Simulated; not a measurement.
# AlH₅OSSi: one molecule under many settings, part 2 of 2

Gaussian basis; the settings change from run to run.

## 9. HSE06/6-31G

Options: finite nuclei, D3(BJ) dispersion, high accuracy, the search for lower states set to full.

The input, in.yaml:

```yaml
crystal:
  periodic: [false, false, false]
  atoms:
    - {symbol: O, position_ang: [-1.475602, -1.269447, 1.021908]}
    - {symbol: Si, position_ang: [-1.055787, -0.073100, -0.030778]}
    - {symbol: Al, position_ang: [0.910027, 1.301552, -0.062358]}
    - {symbol: S, position_ang: [0.680639, -0.789901, -1.400305]}
    - {symbol: H, position_ang: [-1.019793, -1.266097, 1.865671]}
    - {symbol: H, position_ang: [-2.149394, -0.036333, -1.034929]}
    - {symbol: H, position_ang: [0.913014, 2.556392, -1.026802]}
    - {symbol: H, position_ang: [1.991033, 0.986653, 1.056951]}
    - {symbol: H, position_ang: [1.294261, -1.456218, -0.406558]}
basis:
  gaussian: {orbitals: 6-31G, nuclear_model: gaussian}
hamiltonian: {xc: {name: HSE06}, dispersion: d3bj}
accuracy: high
scf: {lower_state_search: full}
output: {forces: true}
```

Launch:

```bash
$ dft run in.yaml --threads 2 --pin off --events-out ev --progress --plain --max-ram 4352MiB
```

The program printed:

```text
Functional definition: HSE06
  name "HSE06"
  cite "Heyd, Scuseria & Ernzerhof, J. Chem. Phys. 118, 8207 (2003) doi:10.1063/1.1564060"
  cite "Krukau, Vydrov, Izmaylov & Scuseria, J. Chem. Phys. 125, 224106 (2006) doi:10.1063/1.2404663"
  cite "Heyd & Scuseria, J. Chem. Phys. 120, 7274 (2004) doi:10.1063/1.1668634"
  cite "Ernzerhof & Perdew, J. Chem. Phys. 109, 3313 (1998) doi:10.1063/1.476928"
  cite "Perdew, Burke & Ernzerhof, Phys. Rev. Lett. 77, 3865 (1996) doi:10.1103/PhysRevLett.77.3865"
  parent pbe
  parameter a = 0.25
  parameter omega = 0.11/bohr
  # The whole range is PBE's own exchange, as in plane waves. The composition of these papers is wPBEh.
  exchange = pbe_x - a*pbe_x_sr(omega) + a*exact_x_sr(omega)
  correlation = pbe_c
1419 factors; integrals over basis functions are off by at most 3.5e-9 eV
136 factors; integrals over basis functions are off by at most 1.1e-9 eV
mean field evaluation 1: about -27417.6632 eV, gradient 4.7e1 eV
mean field evaluation 2: about -27417.8034 eV, gradient 4.7e1 eV
mean field evaluation 4: about -27421.6230 eV, gradient 8.9e0 eV
mean field evaluation 8: about -27421.8922 eV, gradient 7.9e-1 eV
mean field evaluation 16: about -27421.8949 eV, gradient 3.4e-5 eV
mean field -27421.89492851 eV, -1007.7360513949 hartree, gradient 9.7e-9 eV, S^2 0.000000; 0 other end points of the search recorded, 0 dependent functions left out
the calculation of the forces begins
reference -27421.89493292 eV, -1007.7360515570 hartree; 28, 28 occupied and 30, 30 virtual orbitals, 1419 factors
Total energy: -27422.07098743 eV, -1007.7425214409 hartree
Atom 0 at    -1.475602    -1.269447     1.021908 Å, force    -0.535840    -1.580919     1.375323 eV/Å
Atom 1 at    -1.055787    -0.073100    -0.030778 Å, force    -0.425614     2.227643    -1.388265 eV/Å
Atom 2 at     0.910027     1.301552    -0.062358 Å, force     0.136036     0.628341     0.165123 eV/Å
Atom 3 at     0.680639    -0.789901    -1.400305 Å, force     0.449682    -0.319776    -1.191820 eV/Å
Atom 4 at    -1.019793    -1.266097     1.865671 Å, force     0.014605    -0.398516     0.727484 eV/Å
Atom 5 at    -2.149394    -0.036333    -1.034929 Å, force    -0.198391     0.038876    -0.127458 eV/Å
Atom 6 at     0.913014     2.556392    -1.026802 Å, force    -0.063465     0.168330    -0.119365 eV/Å
Atom 7 at     1.991033     0.986653     1.056951 Å, force     0.116820    -0.121931     0.173452 eV/Å
Atom 8 at     1.294261    -1.456218    -0.406558 Å, force     0.506169    -0.642049     0.385527 eV/Å
Dipole moment:     0.049825     0.016302     0.495250 e Å
```

Run time: 5.5 s. Hardware: 2 threads of Arm Neoverse V2, shared host.

Largest force 2.659 eV/Å, dipole 2.39 D.

## 10. PBEsol/def2-TZVPP

Options: D3(BJ) dispersion, high accuracy.

in.yaml: that of step 9 with these lines changed.

```diff
@@ -13,6 +13,4 @@
 basis:
-  gaussian: {orbitals: 6-31G, nuclear_model: gaussian}
-hamiltonian: {xc: {name: HSE06}, dispersion: d3bj}
+  gaussian: {orbitals: def2-TZVPP}
+hamiltonian: {xc: {name: PBEsol}, dispersion: d3bj}
 accuracy: high
-scf: {lower_state_search: full}
-output: {forces: true}
```

The command is unchanged.

The program printed:

```text
Functional definition: PBEsol
  name "PBEsol"
  cite "Perdew et al., Phys. Rev. Lett. 100, 136406 (2008) doi:10.1103/PhysRevLett.100.136406"
  cite "Perdew, Burke & Ernzerhof, Phys. Rev. Lett. 77, 3865 (1996) doi:10.1103/PhysRevLett.77.3865"
  parent pbesol
  exchange = pbesol_x
  correlation = pbesol_c
3905 factors; integrals over basis functions are off by at most 2.6e-8 eV
mean field evaluation 1: about -27368.1134 eV, gradient 6.1e1 eV
mean field evaluation 2: about -27326.8962 eV, gradient 1.5e2 eV
mean field evaluation 4: about -27374.4303 eV, gradient 1.1e1 eV
mean field evaluation 8: about -27374.7636 eV, gradient 4.4e-1 eV
mean field evaluation 16: about -27374.7640 eV, gradient 1.3e-4 eV
mean field -27374.76403912 eV, -1006.0040231563 hartree, gradient 5.7e-8 eV, S^2 0.000000; 0 other end points of the search recorded, 0 dependent functions left out
reference -27374.76404326 eV, -1006.0040233082 hartree; 28, 28 occupied and 199, 199 virtual orbitals, 3905 factors
Total energy: -27374.86475674 eV, -1006.0077244602 hartree
```

Wall time 15 s (2 threads of Arm Neoverse V2, shared host); peak memory 1.2 GiB.

## 11. The runs in one table

| level | charge | multiplicity | geometry | functions | energy (eV) | time |
| --- | --- | --- | --- | --- | --- | --- |
| r2SCAN50/ANO-RCC-VTZP | 0 | 1 | relaxed | 202 | -27497.218 | 5 min |
| revPBE/6-31G* | 0 | 1 | relaxed | 82 | -27432.871 | 4.7 s |
| B97/cc-pVTZ-DK | 0 | 1 | shaken | 202 | -27496.809 | 26 s |
| rPW86-PBE/ANO-RCC-VTZP | 0 | 1 | relaxed | 202 | -27531.648 | 18 s |
| B97M-V/6-31++G** | 0 | 1 | relaxed | 118 | -27431.995 | 6.5 s |
| revPBE/ANO-RCC-VTZP | 0 | 1 | scaled | 202 | -27495.787 | 7.5 s |
| BLYP/6-31G* | 0 | 1 | relaxed | 82 | -27437.757 | 1.2 s |
| HSE06/6-31G | 0 | 1 | relaxed | 58 | -27422.071 | 5.5 s |
| PBEsol/def2-TZVPP | 0 | 1 | relaxed | 227 | -27374.865 | 15 s |

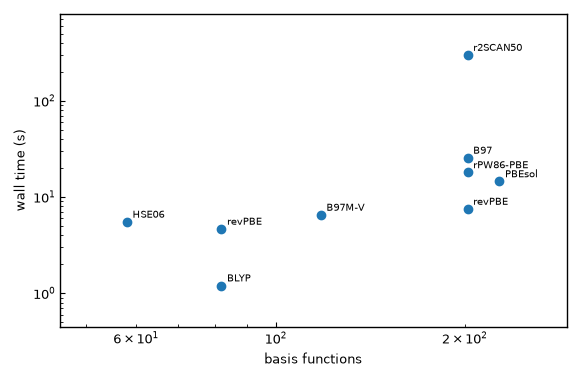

Wall time against the number of basis functions (shared host).

## 12. Results

What follows sums up all 2 parts.

```
                                         quantity                         value
                                             runs                             9
                                         quickest            BLYP/6-31G*, 1.2 s
                                          slowest  r2SCAN50/ANO-RCC-VTZP, 5 min
spread of total energies, same state and geometry                      156.8 eV
                  dipole, same state and geometry                1.51 to 2.39 D
```

In words: Run time spans a factor of 249, from BLYP/6-31G* to r2SCAN50/ANO-RCC-VTZP. The jobs differ in tasks and options as well as level. Total energies at one charge and spin differ by 157 eV between levels, so only differences within one level mean anything. Some of these runs are scalar-relativistic and others not, which shifts the totals of all-electron atoms past neon by eV; core potentials, where a basis has them, take the core out of the total altogether. At the PBE0-D4/def2-TZVP geometry and in the same state, runs without warnings or point charges leave forces up to 2.66 eV/Å (HSE06/6-31G), against 9.2 eV/Å where the atoms were moved. At that geometry and state the dipole changes by 59 % between the lowest and highest value.
